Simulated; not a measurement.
# An interface of Al on GaAs

Aim: for GaAs, build the interface, and read its line-up and energy.

Computed with an electronic-structure code (DFT PBE, scalar-relativistic, plane waves, PAW, unless a step's input says otherwise).

3 further runs of the same task are left out: 3 set aside as unsound or not needed.

## 1. The system as given

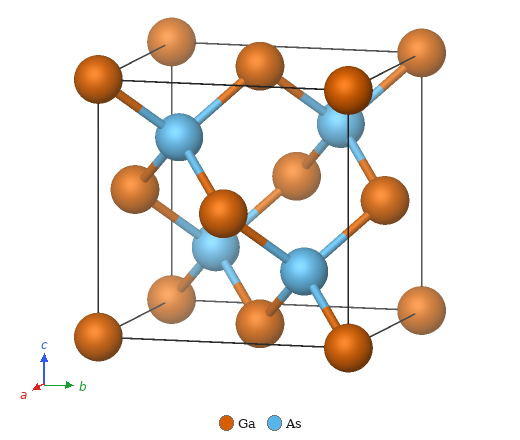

Start, viewed slightly off an axis; gallium orange, arsenic blue. Atoms on the faces are drawn again on the opposite ones. The cell drawn here is the conventional one.

Coordinates:

```
Ga As
1.0
     0.00000    2.87269    2.87269
     2.87269    0.00000    2.87269
     2.87269    2.87269    0.00000
Ga As
1 1
Direct
  0.00000 0.00000 0.00000
  0.75000 0.75000 0.75000
```

It is the result of an earlier relaxation at this level (volume 23.71 Å³/atom; gap on the mesh: 0.16 eV).

## 2. Building the stack

10 atoms of Al (110) lie on 8 atoms of GaAs (110), with vacuum above and below. The planes that meet are GaAs and Al. The film is shifted by (0.5, 0.5) of the plane's vectors.

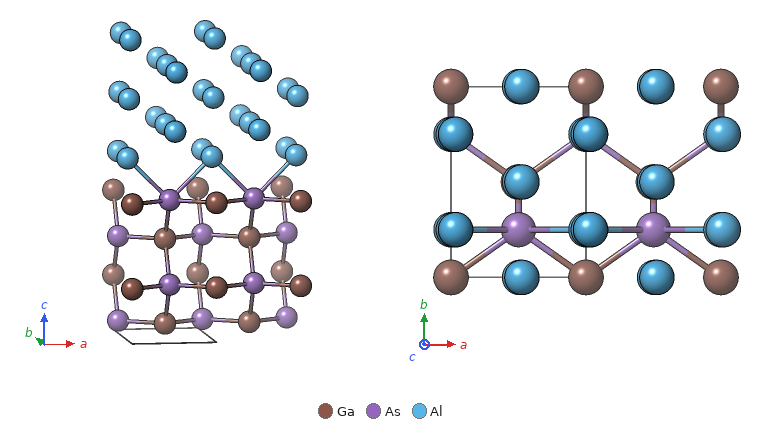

The stack as built, seen from the side (left, normal up) and from above (right); gallium brown, arsenic purple, aluminium blue. 2×1 surface cells are drawn, with atoms on the cell's edges repeated; the outline under the slab is one cell, and the vacuum is left out.

## 3. Relaxing the stack

Input file input.yaml:

```yaml
crystal:
  lattice:
    - [4.0626003623, 0.0, 0.0]
    - [0.0, 5.7453845309, 0.0]
    - [0.0, 0.0, 28.803816788]
  atoms:
    - { symbol: Ga, position: [0.5, 0.5, 0.2603821589] }
    - { symbol: As, position: [0.0, 0.75, 0.2603821589] }
    - { symbol: Ga, position: [0.0, 0.0, 0.3309040691] }
    - { symbol: As, position: [0.5, 0.25, 0.3309040691] }
    - { symbol: Ga, position: [0.5, 0.5, 0.4014259793] }
    - { symbol: As, position: [0.0, 0.75, 0.4014259793] }
    - { symbol: Ga, position: [0.0, 0.0, 0.4719478895] }
    - { symbol: As, position: [0.5, 0.25, 0.4719478895] }
    - { symbol: Al, position: [0.0, 0.75, 0.5427718368] }
    - { symbol: Al, position: [0.0, 0.25, 0.5427718368] }
    - { symbol: Al, position: [0.5084358811, 1.1991e-06, 0.5919833378] }
    - { symbol: Al, position: [0.5084358811, 0.500001199, 0.5919833378] }
    - { symbol: Al, position: [0.0168717622, 0.2500023981, 0.6411948389] }
    - { symbol: Al, position: [0.0168717622, 0.7500023981, 0.6411948389] }
    - { symbol: Al, position: [0.5253076434, 0.5000035972, 0.69040634] }
    - { symbol: Al, position: [0.5253076434, 3.5971e-06, 0.69040634] }
    - { symbol: Al, position: [0.0337435245, 0.7500047962, 0.7396178411] }
    - { symbol: Al, position: [0.0337435245, 0.2500047962, 0.7396178411] }
basis:
  ecutwfc: 420
kpoints:
  mp_grid: { grid: [9, 6, 1] }
hamiltonian:
  xc: pbe
scf:
  occupations: { method: gaussian, width: 0.1 }
output:
  forces: true
  eigenvalues: true
  populations: true
  write_density: true
  write_potential: true
  elf: true
  volumetric_format: npy
relax:
  adjacent_minimum: "off"
  f_tol: 0.03
  max_steps: 70
efield:
  axis: 3
  dipole_correction: true
  ramp_width: 0.04
```

Command:

```sh
> dft run input.yaml --threads 4 --pin off --max-ram 10240MiB --backend cpu --events-out ev --progress --plain --runs-dir out
```

Log:

```text
Warning: RAYON_NUM_THREADS=4 ignored (pool sized by the plan → 4); use --threads N
Engine: dft, x86_64-unknown-linux-gnu
Pseudopotentials: kind: paw
Pseudopotential: Ga, paw, valence charge 13, recommended cutoff 420 eV (normal), Ga.paw
Pseudopotential: As, paw, valence charge 15, recommended cutoff 420 eV (normal), As.paw
Pseudopotential: Al, paw, valence charge 3, recommended cutoff 420 eV (normal), Al.paw
Functional definition: PBE
  parameter kappa = 0.804
  parameter beta = 0.06672455060314922
  exchange = pbe_x(kappa = kappa, mu = beta*pi^2/3)
  correlation = pbe_c(beta = beta)
Crystal: 18 atoms, lattice volume = 672.316 Å³
Basis set: ecut = 420 eV, 13143 PW (Γ), exchange–correlation on 60×80×400 points (8 copies of the dense FFT grid, shifted against one another)
Bands: 89, of which v1, the nominal top of the filled ones, is band 71 counted from 1 (70 counted from 0)
Symmetry: 1 space group operations
Space group: P1 (ITA 1), of the structure as read, at distance tolerance 8.8e-5 Å
k-points: 28 of 54 (time reversal used)
Non-local potential: Ga, projectors of the file, l = 0: 2, l = 1: 2, l = 2: 3, l = 3: 1
Non-local potential: As, projectors of the file, l = 0: 2, l = 1: 2, l = 2: 3, l = 3: 1
Non-local potential: Al, projectors of the file, l = 0: 2, l = 1: 2, l = 2: 1
PAW form: soft (Blöchl's): semilocal exchange-correlation on the pseudo side does not see the compensation charge
PAW one-centre angular grid: Ga, 590 points (default); XC on 64 Gauss nodes
PAW one-centre angular grid: As, 590 points (default); XC on 64 Gauss nodes
PAW one-centre angular grid: Al, 110 points (default); XC on 64 Gauss nodes
Initial density: superposition of atomic densities (neutral atoms: chi_scale 0, normalization atom), corrected by the library's trained network
Initial wavefunctions: pseudopotential atomic-orbital guess
Functional: x = pbe(κ = 0.804, μ = 0.2195149727645171), c = pbe(β = 0.06672455060314922)
SCF iter   1: F=—  HF=-39930.085151 eV  |F-HF|=—  |Δ(HF+E_count)|=         —  Δρ=1.84e-3  dr2=2.92e-1  ethr=1.77e-3  p=0.085 e·Å  D=2.30e-2 V/Å  ΔV_dip=-0.66 eV  dr2_dipole=2.09e-1  V_vac-E_F(+/−)=4.00/4.66 eV  ⟨swp⟩=8.0  Hψ=10707  notcnv=0  defer=3
efield: sawtooth ramp at fractional position 0.9800 (placed from the atoms, in the widest stretch of the axis that holds none; the zero of the levels goes with the place), width 0.0400; the density the first Hamiltonian is built on has a dipole p = 0.085 e·Å; the dipole correction subtracts the counter field D = 2.30e-2 V/Å, which shifts the + side's vacuum level by -0.66 eV against the − side's; the planar-averaged density in the ramp window peaks in size at 4.2e-5 e/Å³
preconditioner: auto → LDOS  [metal: Δε(μ)=0.024 eV  Ē_g=10.978 eV  σ=0.100 eV  W_gap=0.13  n_scr=114 (ndim 8)  ℏωp=14.5 eV  f_vac=0.407  D(μ)=5.83/eV (n_scr^D=20)  β→1.0]
SCF iter   2: F=—  HF=-39930.072484 eV  |F-HF|=—  |Δ(HF+E_count)|=   1.27e-2  Δρ=1.30e-3  dr2=2.65e-2  ethr=2.06e-4  p=0.048 e·Å  D=1.28e-2 V/Å  ΔV_dip=-0.37 eV  dr2_dipole=2.88e-6  V_vac-E_F(+/−)=4.13/4.50 eV  ⟨swp⟩=2.5  Hψ=4333  notcnv=0  defer=124
SCF iter   3: F=—  HF=-39930.069165 eV  |F-HF|=—  |Δ(HF+E_count)|=   3.32e-3  Δρ=8.28e-4  dr2=9.45e-3  ethr=1.87e-5  p=0.057 e·Å  D=1.52e-2 V/Å  ΔV_dip=-0.44 eV  dr2_dipole=8.72e-4  V_vac-E_F(+/−)=4.12/4.56 eV  ⟨swp⟩=2.0  Hψ=3809  notcnv=0  defer=124
SCF iter   4: F=—  HF=-39930.065957 eV  |F-HF|=—  |Δ(HF+E_count)|=   3.21e-3  Δρ=2.24e-4  dr2=1.11e-3  ethr=6.65e-6  p=0.053 e·Å  D=1.44e-2 V/Å  ΔV_dip=-0.41 eV  dr2_dipole=2.04e-4  V_vac-E_F(+/−)=4.12/4.54 eV  ⟨swp⟩=2.0  Hψ=3680  notcnv=0  defer=107
SCF iter   5: F=—  HF=-39930.065688 eV  |F-HF|=—  |Δ(HF+E_count)|=   2.70e-4  Δρ=6.93e-5  dr2=5.72e-5  ethr=7.79e-7  p=0.052 e·Å  D=1.41e-2 V/Å  ΔV_dip=-0.41 eV  dr2_dipole=1.07e-5  V_vac-E_F(+/−)=4.12/4.53 eV  ⟨swp⟩=2.0  Hψ=3681  notcnv=0  defer=83
SCF iter   6: F=-39930.065670 eV  HF=-39930.065671 eV  |F-HF|=9.58e-7  |Δ(HF+E_count)|=   1.69e-5  Δρ=1.50e-5  dr2=3.04e-6  ethr=1.58e-8  p=0.052 e·Å  D=1.40e-2 V/Å  ΔV_dip=-0.40 eV  dr2_dipole=2.18e-7  V_vac-E_F(+/−)=4.12/4.53 eV  ⟨swp⟩=24.0  Hψ=29159  notcnv=0
SCF 1 converged in 6 iterations: F = -39930.065670 eV  dr2 = 3.04e-6
relax step   1: F+E_penalty+E_count = -39930.06566968 eV  Δ(F+E_penalty+E_count) = +0.000e0 eV  max|allowed force component| = 1.410e0 eV/Å  Δτ_max = 0.0000 Å  (6 SCF iters, dr2 threshold 2.25e-5 eV, accepted)
[... 12 lines left out ...]
relax step   2: F+E_penalty+E_count = -39930.69785764 eV  Δ(F+E_penalty+E_count) = -6.322e-1 eV  max|allowed force component| = 8.113e-1 eV/Å  Δτ_max = 0.1948 Å  (5 SCF iters, dr2 threshold 1.00e-4 eV, accepted)
[... 9 lines left out ...]
relax step   3: F+E_penalty+E_count = -39930.99249456 eV  Δ(F+E_penalty+E_count) = -2.946e-1 eV  max|allowed force component| = 3.106e-1 eV/Å  Δτ_max = 0.1957 Å  (6 SCF iters, dr2 threshold 4.11e-5 eV, accepted)
[... 10 lines left out ...]
relax step   4: F+E_penalty+E_count = -39931.11190657 eV  Δ(F+E_penalty+E_count) = -1.194e-1 eV  max|allowed force component| = 1.226e-1 eV/Å  Δτ_max = 0.1738 Å  (7 SCF iters, dr2 threshold 1.41e-5 eV, accepted)
[... 10 lines left out ...]
relax step   5: F+E_penalty+E_count = -39931.12825122 eV  Δ(F+E_penalty+E_count) = -1.634e-2 eV  max|allowed force component| = 5.336e-2 eV/Å  Δτ_max = 0.0797 Å  (7 SCF iters, dr2 threshold 2.20e-6 eV, accepted)
[... 10 lines left out ...]
relax step   6: F+E_penalty+E_count = -39931.13126613 eV  Δ(F+E_penalty+E_count) = -3.015e-3 eV  max|allowed force component| = 2.123e-2 eV/Å  Δτ_max = 0.0400 Å  (7 SCF iters, accepted)
WARN: The output density's exchange-correlation potential varies sharply where the density is thin. Do not read a vacuum level from v_tot or v_xc, or from such a field of the output density. On a cell that repeats whose density bears no net charge and no dipole along the vacuum's axis use v_es (v_loc + v_h of the components); under efield.dipole_correction with no amplitude use v_es + v_field, which holds any external_charges[].barrier, or the levels of the report's work_function block, which leave it out; under a non-zero efield.amplitude the vacuum is tilted and has no level; on a cell that repeats and bears such a dipole with no correction it is tilted too, and efield.dipole_correction with no amplitude gives each side of its ramp a level where efield: is served; in a cell that repeats whose density bears a net charge (total_charge, or a fill off its count) it is curved and has none; of a slab under crystal.periodic whose density bears no net charge use v_es, which has a level on each side, short of where the two are joined; of another it falls or rises all the way out and has none; of a slab beside external_charges read slab_vacuum_level instead, which it has where they leave it neutral. The grid or the basis barely resolves most such structure, and the values can differ between equally converged runs; as a rule a tighter scf.convergence.dr2_threshold does not remove it. Where the density itself ripples (under the LDA too) a higher basis.ecutwfc lessens it. The files hold the spikes' plane waves up to the density's cutoff. Files: v_tot_of_output_density and the like, and their columns of v_z.tsv (output.write_potential); v_xc_of_output_density and the like, and their columns of v_comp_z.tsv (output.write_potential_components). Measured: with its Gaussian average of σ = 0.25 Å subtracted twice, the exchange-correlation potential is over 0.1 eV at 115 of the grid points where the equally averaged density (valence and model cores) is under 1e-3 e/Å³, and 0.276 eV at the most among them, at an averaged density of 8.7e-4 e/Å³. The input density's (outcome.potential() and, of a run that writes arrays, v_tot and v_xc) is over 0.1 eV, so measured, at 255 points of its own thin density, 0.278 eV at the most. See output.write_potential in the manual, Limitations
SCF converged after 7 iterations
Free energy (F): -39931.131266 eV
Harris-Foulkes:  -39931.131266 eV  (|F-HF|=1.09e-7)
Internal energy: -39931.103213 eV  (E = F + TS)
E sigma→0 (E₀):  -39931.117239 eV
Entropy (-TS):   -0.028054 eV (-1.559 meV/atom)
Fermi energy:    2.119268 eV
Dipole field:    D = 0.017763 V/Å  (p = 0.065996 e·Å, saw-weighted, corrected)
Work function:   Φ+ = 4.1098 eV   Φ− = 4.6214 eV
Levels:          The Fermi level and band energies are counted from a zero that moves with the ramp; work functions are not
--- Per-component energies (eV) ---
  E_band       = -1995.535325
  E_kinetic    = 1084.997759
  E_local      = -129844.818597  (includes V_loc(G=0)·N_el)
  E_nonlocal   = -881.633096
  E_hartree    = 64606.828500
  E_xc         = -980.928651
  E_vxc        = -825.222506  (∫ρ·V_xc dr)
  E_paw        = -19966.062561  (= ΣΔE_a)
  E_vpaw       = -748.180682  (= ΣTr[D̂ρ^β])
  E_aug_tail   = -0.000448  (compensation charges beyond the density's cutoff)
  E_efield     = 0.000586  (sawtooth field / dipole correction)
  E_vefield    = 5.657373  (∫n·V_field dr)
  E_ewald      = 46050.513296
  E_smearing   = -0.028054  (= −TS)
  E_closure    = -0.000000  (closes the sum)
  Σ components = -39931.131266   (vs F -39931.131266, Δ=0.00e0)
--- Forces (eV/Å), atoms counted from 1 ---
  atom   1  Ga     0.00057614    -0.01181211     0.00623218
  atom   2  As    -0.00038018     0.00846431     0.00049745
  atom   3  Ga     0.00061180     0.00222027     0.00044811
  atom   4  As    -0.00019589     0.00107995    -0.01244815
  atom   5  Ga     0.00016400     0.00389254     0.00053188
  atom   6  As     0.00107633     0.00277739     0.00200591
  atom   7  Ga     0.00101401    -0.00303782    -0.00020829
  atom   8  As     0.00234638     0.00001560     0.02122415
  atom   9  Al    -0.00149157    -0.00134771     0.00245311
  atom  10  Al    -0.00590376    -0.00128729    -0.01472215
  atom  11  Al    -0.00095496     0.00083327    -0.00164119
  atom  12  Al    -0.00179193    -0.00232126    -0.00461560
  atom  13  Al     0.00075768     0.00095979    -0.00036604
  atom  14  Al     0.00062392    -0.00209482     0.00065701
  atom  15  Al     0.00085011    -0.00109100    -0.00327326
  atom  16  Al     0.00053683    -0.00157321     0.00032325
  atom  17  Al     0.00091564    -0.00063852     0.00253309
  atom  18  Al     0.00124846     0.00491845     0.00030794
  max |Σ_I F_I| component: 6.06e-5 eV/Å
--- Band table (eV; the first three rows and the last of 28) ---
  k-point 0: bands = ["-33.2781", "-33.2694", "-33.2693", "-33.2604", "-33.2550", "-33.2388", "-33.2349", "-33.2178", "-33.2085", "-33.2080", "-33.2076", "-33.2004", "-33.1991", "-33.1971", "-33.1917", "-32.9428", "-32.9331", "-32.9074", "-32.8883", "-32.8814", "-13.0716", "-12.9891", "-12.9521", "-12.9245", "-12.8864", "-12.8633", "-12.8214", "-12.8023", "-12.7955", "-12.7804", "-12.7791", "-12.7515", "-12.7421", "-12.7398", "-12.7346", "-12.7094", "-12.6898", "-12.6855", "-12.6618", "-12.6366", "-10.1706", "-9.3969", "-8.6820", "-8.2802", "-8.1975", "-6.5529", "-4.6198", "-4.0981", "-3.9872", "-3.8809", "-3.5787", "-2.8579", "-2.3326", "-2.1451", "-1.6063", "-1.2728", "-1.0974", "-0.4859", "-0.4130", "-0.2373", "0.1475", "0.2489", "0.5947", "0.7736", "0.9521", "1.1028", "1.2348", "1.5220", "1.7221", "1.7441", "2.4948", "2.8550", "3.2788", "3.4843", "3.5872", "3.7276", "3.8000", "3.9368", "4.0364", "4.0992", "4.5397", "4.7351", "5.1525", "5.2800", "5.4046", "5.5190", "5.6168", "5.7259", "5.9457"]
[... 3 lines left out ...]
--- Relaxed structure (6 steps of the walk, 6 accepted, 0 SCFs on fresh bases) ---
  F+E_penalty+E_count = -39931.13126613 eV   max|allowed force component| = 2.123e-2 eV/Å
  atoms:
    - { symbol: Ga, position: [0.5063218847705235, 0.5217113157395002, 0.2725870728515007] }
    - { symbol: As, position: [0.006341256964793366, 0.7276369526616514, 0.24702197518661811] }
    - { symbol: Ga, position: [0.00637427857628305, -0.05228527207864552, 0.3218992561350266] }
    - { symbol: As, position: [0.5063728729132416, 0.19749381910480185, 0.32844501793289044] }
    - { symbol: Ga, position: [0.5061377004338345, 0.44938977660439583, 0.3999741619135331] }
    - { symbol: As, position: [0.006177676106001608, 0.6995528522417337, 0.3939309356681853] }
    - { symbol: Ga, position: [0.007397228794872696, -0.06508425867880904, 0.4657811189636912] }
    - { symbol: As, position: [0.5076120255744854, 0.222361232111125, 0.4738129190205723] }
    - { symbol: Al, position: [0.011781067417664073, 0.7667358657684253, 0.5485562632490727] }
    - { symbol: Al, position: [0.012855341180240766, 0.2817004578325504, 0.5404851891781182] }
    - { symbol: Al, position: [0.5118786105888739, 0.034415560076176625, 0.5942222250165845] }
    - { symbol: Al, position: [0.5119930269848116, 0.5263690185989798, 0.5948428194981995] }
    - { symbol: Al, position: [0.011494151967060606, 0.2810533914188507, 0.6438922234119768] }
    - { symbol: Al, position: [0.011468941011780412, 0.7801644634799155, 0.6444166489270934] }
    - { symbol: Al, position: [0.5111692642551114, 0.5311464555631046, 0.6952237663361838] }
    - { symbol: Al, position: [0.5111850112406245, 0.033429230625916316, 0.6942929030734477] }
    - { symbol: Al, position: [0.011053033247025126, 0.7817969815628805, 0.7410978276290707] }
    - { symbol: Al, position: [0.0111042503727721, 0.28243613836744624, 0.7407862588082353] }
--- Löwdin populations: 18 sites ---
  site symbol       q [e]
     0     Ga     12.7839
     1     As     15.1086
     2     Ga     12.9549
     3     As     15.0226
     4     Ga     12.9512
     5     As     15.0122
     6     Ga     13.0275
     7     As     15.0823
     8     Al      2.9630
     9     Al      2.8275
    10     Al      2.9882
    11     Al      2.9719
    12     Al      2.9430
    13     Al      2.9347
    14     Al      2.9664
    15     Al      2.9615
    16     Al      2.9248
    17     Al      2.9398
  spilling = 0.004479 (of n_electrons = 142.000000)
```

It took 6 min on 4 threads of Intel Xeon at 2.70GHz, shared host; peak memory 2.4 GiB.

Step by step:

```csv
step,E - E(step 1) (eV/cell),largest force component (eV/Å)
1,0.0000,1.4103
2,-0.6322,0.8113
3,-0.9268,0.3106
4,-1.0462,0.1226
5,-1.0626,0.0534
6,-1.0656,0.0212
```

Step 1 is the start.

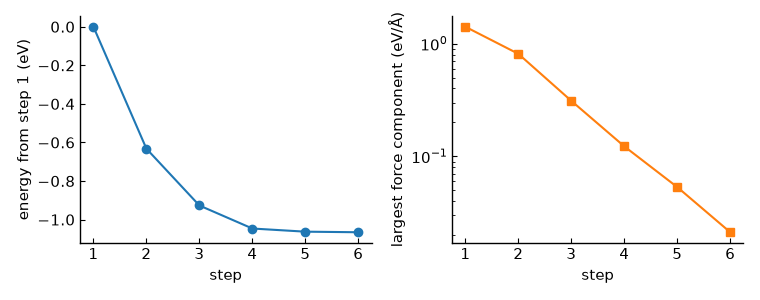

Energy and largest force along the relaxation.

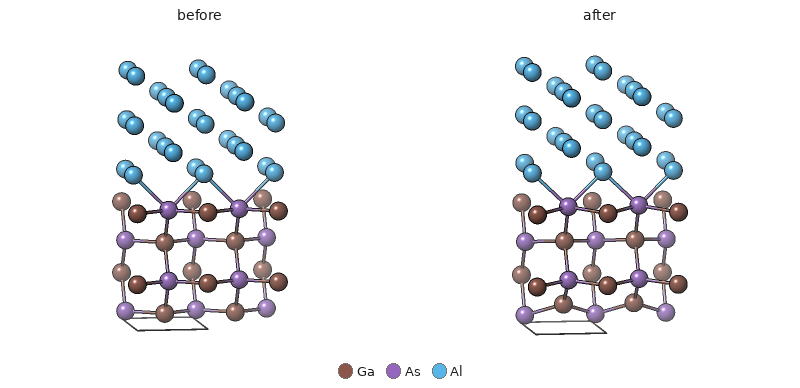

The structure before (left) and after (right) the relaxation, drawn at the same scale.

The cell repeats along c, and a dipole correction in the vacuum removes the field between the copies.

This gives work function 4.11 eV (top face), 4.62 eV (bottom face); dipole along +c 0.066 e·Å per cell.

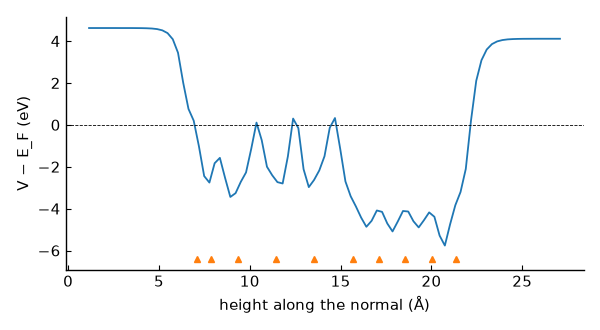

Plane-averaged electrostatic potential energy of an electron across the slab, counted from the Fermi level; triangles mark the atomic planes. The flat parts are the vacuum levels.

By site:

```csv
atom,Löwdin electrons
Ga1,12.78
As2,15.11
Ga3,12.95
As4,15.02
Ga5,12.95
As6,15.01
Ga7,13.03
As8,15.08
Al9,2.96
Al10,2.83
Al11,2.99
Al12,2.97
Al13,2.94
Al14,2.93
Al15,2.97
Al16,2.96
Al17,2.92
Al18,2.94
```

The Löwdin counts miss 0.64 of the 142 electrons, which the atomic orbitals do not span, so they are no charges.

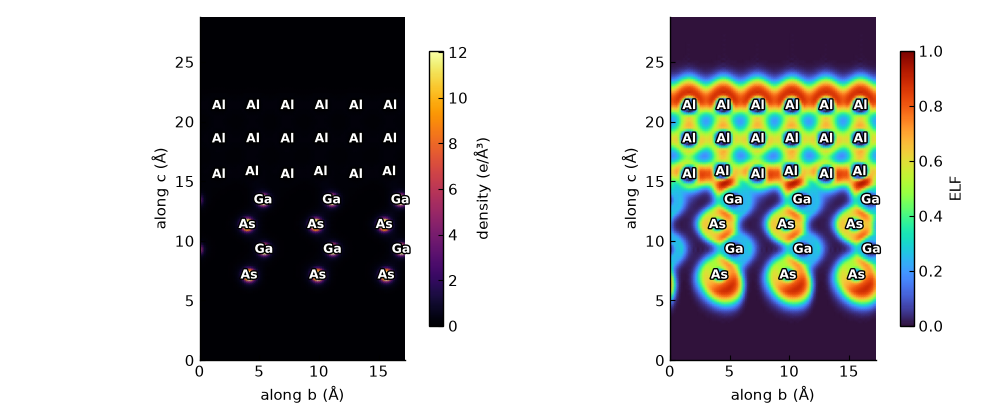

Density (left) and ELF (right) in a lattice plane of the grid's cell (edges 5.75 and 28.80 Å, at 0.006 of the third edge), which holds As and Ga and Al. Only atoms in the plane are labelled; the density scale stops at 12.05 e/Å³. Both are smooth fields of the valence electrons: close to the nuclei they are not physical.

Maxima of ELF outside the ion cores: 0.92 on the Al–Ga line, 0.9 Å from Al; 0.90 beside Al, off the lines to its neighbours, 1.1 Å from Al; 0.89 beside As, off the lines to its neighbours, 1.4 Å from As.

(Continued in part 2 of 2.)
